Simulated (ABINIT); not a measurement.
# Band structure of Au₂S

Au₂S in the cubic space group Pn3̄m; a = 5.274 Å. The bands below were computed with LDA in ABINIT (a plane-wave cutoff of 762 eV). Dots are the computed points. Zero is the top of the valence band.

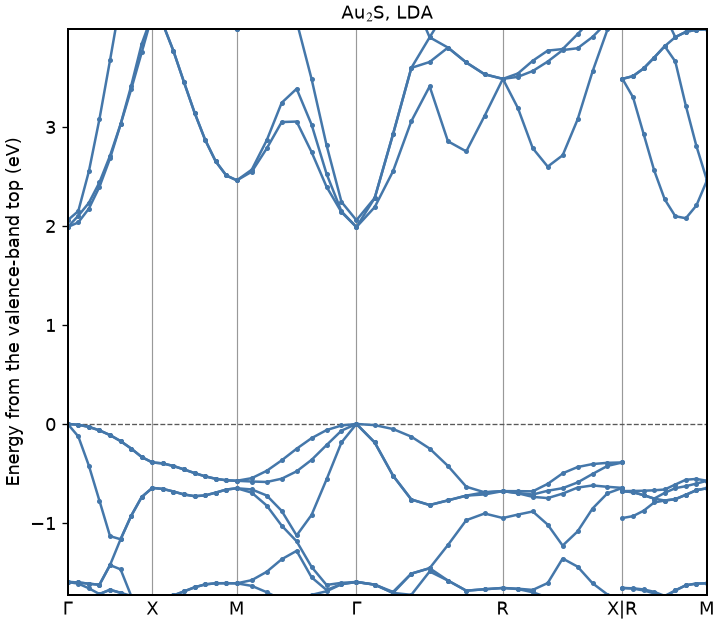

## Read from the plot

1. Where on the path is the highest filled state?
2. Where does the lowest empty state lie?
3. Is the gap on this path direct, and how large is it?

## Answers

1. At Γ.
2. At Γ.
3. Direct, 1.99 eV.

Gaps from LDA tend to fall short of measured ones, often by a third or more. No spin–orbit coupling is included, which for Au changes the bands noticeably. The run says nothing on whether this crystal structure is the stable one.

Measured cost of this study's runs, whether or not they are used above (ABINIT, LDA, Au2S, 6 atoms, cutoff 28 Ha), all on 8 MPI ranks of Arm Neoverse N1, shared host:

| run | k-mesh | wall time |
| --- | --- | --- |
| SCF | 4×4×4 | 80 s |
| bands | – | 1.9 min |

Each time is that of one step. Some steps read the files of earlier runs, which need not all be listed here.
